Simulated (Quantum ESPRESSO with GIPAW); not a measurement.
# Reading a static ⁸⁹Y powder pattern: YSF

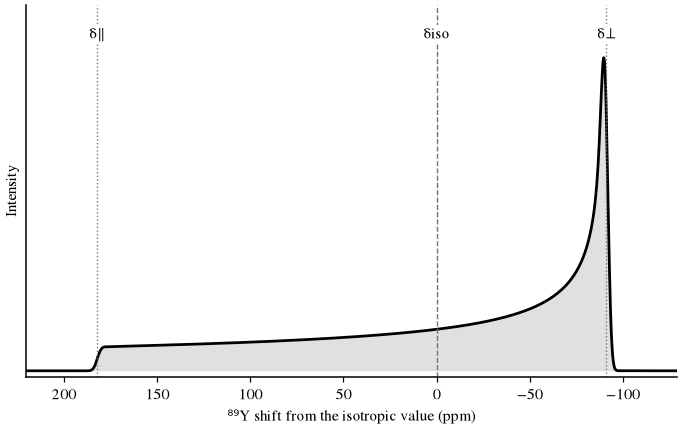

YSF in the tetragonal space group P4/nmm. Shieldings were computed by the GIPAW method with LDA in Quantum ESPRESSO, after the atoms had been relaxed in the given cell. The plot shows what the Y site would give in a powder that doesn't spin, from the shielding tensor alone; couplings to other nuclei are left out, and 3.9 ppm of broadening is added. No reference line is used, so all values count from the isotropic shift.

Each Y atom has four F and five S at 2.43 to 2.86 Å. Two of the three principal shifts coincide, so the pattern has one high edge at δ⊥ = −91.1 ppm, where the field lies across the unique axis, and runs out at δ∥ = 182.2 ppm, where it lies along it. Far more crystallites have the axis across the field than along it, which is why the edge at δ⊥ is the high one. The span is 273.3 ppm and the skew −1.00. Fast spinning at the magic angle would gather all this into one line at zero, the mean of the three. The run says nothing on whether this crystal structure is the stable one.

Wall times in the study that this comes from, which may hold more runs than are used here (LDA, YSF, 6 atoms, k-mesh 9×9×5, cutoff 55 Ry), all on 4 MPI ranks of Arm Neoverse V2, shared host:

| program | run | wall time |
| --- | --- | --- |
| Quantum ESPRESSO's pw.x | SCF | 36 s |
| Quantum ESPRESSO's gipaw.x | NMR shieldings | 13 min |

Each time is that of one step. Some steps read the files of earlier runs, which need not all be listed here.

[This study's Quantum ESPRESSO runs used a patched development version (8.0dev).]
